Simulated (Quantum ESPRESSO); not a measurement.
**BN (F-43m): phonons by level of theory**

Wanted: the same phonon run on BN (F-43m) at several levels.

Calculated with Quantum ESPRESSO 7.5; DFT LDA, scalar-relativistic, plane waves, PseudoDojo norm-conserving pseudopotentials.

The experiments to compare with:

“Equation of state of cubic boron nitride at high pressures and temperatures” (2007, arxiv:cond-mat/0702656) quotes from earlier work for BN, zinc blende (crystal, direct measurement from earlier study, 300 K): Raman mode (TO mode at zone centre) 1053.93 ± 0.1 cm⁻¹.

## (1) The structure

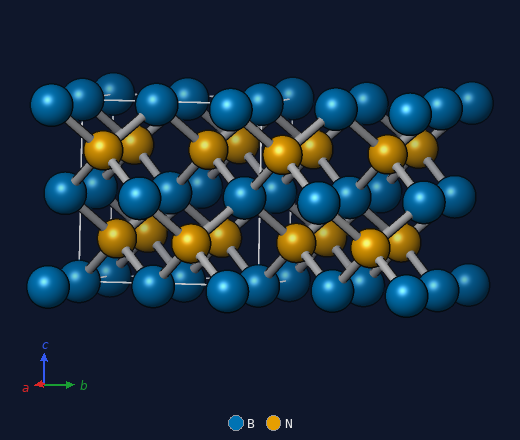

The cell as given, slightly off an axis (boron blue, nitrogen orange). 2×2×1 cells are drawn. This picture shows the conventional cell, with its axes. Bonds to atoms that aren't drawn are left out. Some periodic images of atoms are drawn too.

## (2) A probe with smearing

Before anything dear is run, a loose run with smearing shows whether this is a metal and how far the cell is from rest.

File probe.in:

```
&control
   calculation = 'scf'
   prefix = 'x'
   outdir = './tmp'
   pseudo_dir = './pseudo'
   tprnfor = .true.
   tstress = .true.
   verbosity = 'high'
/
&system
   ibrav = 0
   nat = 2
   ntyp = 2
   ecutwfc = 84.0
   occupations = 'smearing'
   smearing = 'gaussian'
   degauss = 0.01
/
&electrons
   conv_thr = 1.0d-07
   mixing_beta = 0.7
   electron_maxstep = 100
/
ATOMIC_SPECIES
 B      10.8100  B.upf
 N      14.0070  N.upf
CELL_PARAMETERS angstrom
     0.000000000    1.813001000    1.813001000
     1.813001000    0.000000000    1.813001000
     1.813001000    1.813001000    0.000000000
ATOMIC_POSITIONS crystal
 B      0.000000000   0.000000000   0.000000000
 N      0.750000000   0.750000000   0.750000000
K_POINTS automatic
 8 8 8 0 0 0
```

Started as:

```bash
$ OMP_NUM_THREADS=1 mpirun -n 4 pw.x -nk 4 -in probe.in > probe.out
```

The log of the run:

```text
[banners, grids, parts of the stress and lines that vanish by symmetry left out]
Program PWSCF v.7.5
     Message from routine setup:
     using ibrav=0 with symmetry is DISCOURAGED, use correct ibrav instead
[...]
kinetic-energy cutoff     =      84.0000  Ry
     charge density cutoff     =     336.0000  Ry
     scf convergence threshold =      1.0E-07
[...]
Exchange-correlation= SLA  PW   NOGX NOGC
                           (   1   4   0   0   0   0   0)
[...]
24 Sym. Ops. (no inversion) found
[...]
(     0          1          0      )
                  (     0          0          1      )
[...]
( -0.0000000  1.0000000  0.0000000 )
                  ( -0.0000000  0.0000000  1.0000000 )
[...]
(     1          0         -1      )
                  (     0          0         -1      )
[...]
(  0.0000000  1.0000000 -0.0000000 )
[...]
(     1         -1          0      )
                  (     0         -1          0      )
[...]
(  0.0000000 -0.0000000  1.0000000 )
                  (  0.0000000 -1.0000000  0.0000000 )
[...]
number of k points=    29  Gaussian smearing, width (Ry)=  0.0100
[...]
End of self-consistent calculation
[...]
the Fermi energy is    14.5874 ev
!    total energy              =     -26.85054111 Ry
[...]
convergence has been achieved in   6 iterations
[...]
atom    1 type  1   force =     0.00000000    0.00000000    0.00000000
     atom    2 type  2   force =     0.00000000    0.00000000   -0.00000000
[...]
Total force =     0.000000     Total SCF correction =     0.000000
[...]
total   stress  (Ry/bohr**3)                   (kbar)     P=     -139.20
[...]
XML data file, charge density, pseudopotentials, collected wavefunctions

   JOB DONE.
```

Wall time 2.2 s (4 MPI ranks of Intel Xeon Platinum 8488C (Sapphire Rapids), shared host); 7.3 s of CPU time.

Numbers from this step:

```
volume per atom   : 5.959 Å³
pressure          : -13.92 GPa
gap on the k-mesh : 4.406 eV
```

A gap of 4.4 eV opens on this mesh, so the crystal is taken as an insulator; the start stands at -14 GPa.

## (3) Relaxation

The relaxation runs at a cutoff a fifth above that of the response, since stress converges more slowly with the basis than frequencies do. Forces and stress are brought to rest with tight thresholds.

File relax.in:

```
&control
   calculation = 'vc-relax'
   prefix = 'x'
   outdir = './tmp'
   pseudo_dir = './pseudo'
   tprnfor = .true.
   tstress = .true.
   forc_conv_thr = 2.0d-05
   etot_conv_thr = 1.0d-07
   nstep = 40
/
&system
   ibrav = 0
   nat = 2
   ntyp = 2
   ecutwfc = 101
   occupations = 'fixed'
   nbnd = 6
/
&electrons
   conv_thr = 1.0d-11
   mixing_beta = 0.7
   electron_maxstep = 100
/
&ions
/
&cell
   press_conv_thr = 0.2
/
ATOMIC_SPECIES
 B      10.8100  B.upf
 N      14.0070  N.upf
CELL_PARAMETERS angstrom
     0.000000000    1.813001000    1.813001000
     1.813001000    0.000000000    1.813001000
     1.813001000    1.813001000    0.000000000
ATOMIC_POSITIONS crystal
 B      0.000000000   0.000000000   0.000000000
 N      0.750000000   0.750000000   0.750000000
K_POINTS automatic
 10 10 10 0 0 0
```

Started as:

```bash
$ OMP_NUM_THREADS=1 mpirun -n 4 pw.x -nk 4 -in relax.in > relax.out
```

The log of the run:

```text
[banners, grids, parts of the stress and lines that vanish by symmetry left out]
[banner, memory and clock lines left out]
Program PWSCF v.7.5

[...]
kinetic-energy cutoff     =     101.0000  Ry
     charge density cutoff     =     404.0000  Ry
     scf convergence threshold =      1.0E-11
[...]
energy convergence thresh.=      1.0E-07
     force convergence thresh. =      2.0E-05
     press convergence thresh. =      2.0E-01
     Exchange-correlation= SLA  PW   NOGX NOGC
                           (   1   4   0   0   0   0   0)
[...]
24 Sym. Ops. (no inversion) found
[...]
number of k points=    47
[...]
End of self-consistent calculation
[...]
highest occupied, lowest unoccupied level (ev):    10.7637   15.1703
!    total energy              =     -26.85057789 Ry
[...]
convergence has been achieved in  13 iterations
[...]
atom    1 type  1   force =     0.00000000    0.00000000    0.00000000
     atom    2 type  2   force =    -0.00000000   -0.00000000   -0.00000000
     Total force =     0.000000     Total SCF correction =     0.000000
[...]
total   stress  (Ry/bohr**3)                   (kbar)     P=     -138.95
[...]
number of bfgs steps    =   0
[...]
CELL_PARAMETERS (angstrom)
[...]
ATOMIC_POSITIONS (crystal)
B                0.0000000000        0.0000000000        0.0000000000
N                0.7500000000        0.7500000000        0.7500000000
[...]
New effective cutoffs (rho, wfc):  423.35  105.94
[...]
c_bands:  1 eigenvalues not converged
[...]
End of self-consistent calculation
[...]
highest occupied, lowest unoccupied level (ev):    11.9342   16.4377
!    total energy              =     -26.85071622 Ry
[...]
convergence has been achieved in  10 iterations
[...]
atom    1 type  1   force =     0.00000000   -0.00000000   -0.00000000
     atom    2 type  2   force =     0.00000000   -0.00000000    0.00000000
     Total force =     0.000000     Total SCF correction =     0.000000
[...]
total   stress  (Ry/bohr**3)                   (kbar)     P=      147.48
[...]
number of bfgs steps    =   1
[...]
CELL_PARAMETERS (angstrom)
[...]
ATOMIC_POSITIONS (crystal)
B               -0.0000000000        0.0000000000        0.0000000000
N                0.7500000000        0.7500000000        0.7500000000
[...]
ATOMIC_POSITIONS (crystal)
[...]
New effective cutoffs (rho, wfc):  413.69  103.52
[...]
End of self-consistent calculation
[...]
highest occupied, lowest unoccupied level (ev):    11.3595   15.8166
!    total energy              =     -26.85200203 Ry
[...]
convergence has been achieved in   6 iterations
[...]
atom    1 type  1   force =     0.00000000    0.00000000    0.00000000
     atom    2 type  2   force =     0.00000000   -0.00000000    0.00000000
     Total force =     0.000000     Total SCF correction =     0.000000
[...]
total   stress  (Ry/bohr**3)                   (kbar)     P=       -0.30
[...]
number of bfgs steps    =   3
[...]
small trust_radius: resetting bfgs history
[...]
CELL_PARAMETERS (angstrom)
[...]
ATOMIC_POSITIONS (crystal)
[...]
New effective cutoffs (rho, wfc):  413.73  103.54
[...]
End of self-consistent calculation
[...]
highest occupied, lowest unoccupied level (ev):    11.3620   15.8193
!    total energy              =     -26.85200203 Ry
[...]
convergence has been achieved in   6 iterations
[...]
atom    1 type  1   force =     0.00000000   -0.00000000    0.00000000
     atom    2 type  2   force =    -0.00000000    0.00000000   -0.00000000
     Total force =     0.000000     Total SCF correction =     0.000000
[...]
total   stress  (Ry/bohr**3)                   (kbar)     P=        0.31
[...]
number of bfgs steps    =   4
[...]
resetting bfgs history
     Message from routine bfgs:
[...]
CELL_PARAMETERS (angstrom)
[...]
ATOMIC_POSITIONS (crystal)
[...]
New effective cutoffs (rho, wfc):  413.73  103.54
[...]
End of self-consistent calculation
[...]
highest occupied, lowest unoccupied level (ev):    11.3620   15.8193
!    total energy              =     -26.85200203 Ry
[...]
convergence has been achieved in   1 iterations
[...]
atom    1 type  1   force =     0.00000000    0.00000000    0.00000000
     atom    2 type  2   force =     0.00000000    0.00000000    0.00000000
     Total force =     0.000000     Total SCF correction =     0.000000
[...]
total   stress  (Ry/bohr**3)                   (kbar)     P=        0.32
[...]
Message from routine bfgs:
[...]
bfgs failed after   6 scf cycles and   4 bfgs steps, convergence not achieved
[...]
End of BFGS Geometry Optimization
     Final enthalpy           =     -26.8520020334 Ry
     File ./tmp/x.bfgs deleted, as requested
[...]
CELL_PARAMETERS (angstrom)
[...]
ATOMIC_POSITIONS (crystal)
B                0.0000000000       -0.0000000000       -0.0000000000
N                0.7500000000        0.7500000000        0.7500000000
[...]
XML data file, charge density, pseudopotentials, collected wavefunctions
```

It took 9.3 s on 4 MPI ranks.

The run stopped without converging: the BFGS search stopped short of its thresholds.

Forces and stress had fallen to the noise beside the minimum, so the last cell was taken on.

Over 6 steps the volume went from 5.959 to 5.742 Å³ an atom and the energy fell by 9.69 meV an atom.

## (4) Ground state

Perturbation theory inherits every error of the wavefunctions, so the threshold is set near the limit of the arithmetic. With a gap, occupations are fixed, which also allows the response to an electric field.

File scf.in:

```
&control
   calculation = 'scf'
   prefix = 'x'
   outdir = './tmp'
   pseudo_dir = './pseudo'
   tprnfor = .true.
   tstress = .true.
/
&system
   ibrav = 0
   nat = 2
   ntyp = 2
   ecutwfc = 84.0
   occupations = 'fixed'
   nbnd = 6
/
&electrons
   conv_thr = 1.0d-12
   mixing_beta = 0.7
   electron_maxstep = 100
/
ATOMIC_SPECIES
 B      10.8100  B.upf
 N      14.0070  N.upf
CELL_PARAMETERS angstrom
     0.000000000    1.790664547    1.790664547
     1.790664547    0.000000000    1.790664547
     1.790664547    1.790664547    0.000000000
ATOMIC_POSITIONS crystal
 B      0.000000000   0.000000000   0.000000000
 N      0.750000000   0.750000000   0.750000000
K_POINTS automatic
 10 10 10 0 0 0
```

Started as:

```bash
$ OMP_NUM_THREADS=1 mpirun -n 4 pw.x -nk 4 -in scf.in > scf.out
```

The log of the run:

```text
[banners, grids, parts of the stress and lines that vanish by symmetry left out]
[banner, memory and clock lines left out]
Program PWSCF v.7.5

[...]
kinetic-energy cutoff     =      84.0000  Ry
     charge density cutoff     =     336.0000  Ry
     scf convergence threshold =      1.0E-12
[...]
Exchange-correlation= SLA  PW   NOGX NOGC
                           (   1   4   0   0   0   0   0)
[...]
24 Sym. Ops. (no inversion) found
[...]
number of k points=    47
[...]
c_bands:  1 eigenvalues not converged
[...]
End of self-consistent calculation
[...]
highest occupied, lowest unoccupied level (ev):    11.3621   15.8193
!    total energy              =     -26.85197859 Ry
[...]
convergence has been achieved in  15 iterations
[...]
atom    1 type  1   force =    -0.00000000   -0.00000000   -0.00000000
     atom    2 type  2   force =    -0.00000000    0.00000000    0.00000000
     Total force =     0.000000     Total SCF correction =     0.000000
[...]
total   stress  (Ry/bohr**3)                   (kbar)     P=        0.26
[...]
XML data file, charge density, pseudopotentials, collected wavefunctions
```

The job ended after 3.7 s (4 MPI ranks; 13 s of CPU time).

Read from the output:

```
volume per atom   : 5.742 Å³
pressure          : 0.02600 GPa
gap on the k-mesh : 4.457 eV
```

The cell stands at 0.026 GPa, close enough for phonons.

(Part 1 of 4 ends here.)

[Host names and launcher messages were left out of these logs when they were recorded.]

[Logs are printed without paths, hosts, clocks, repeated set-up lines and the standing remarks that a program may print on its own settings, such as how far it seeks lower states.]

[Hosts, paths, dates, database ids (printed as entryN), source tags and the programs' standing remarks are cut or masked in the printed files.]
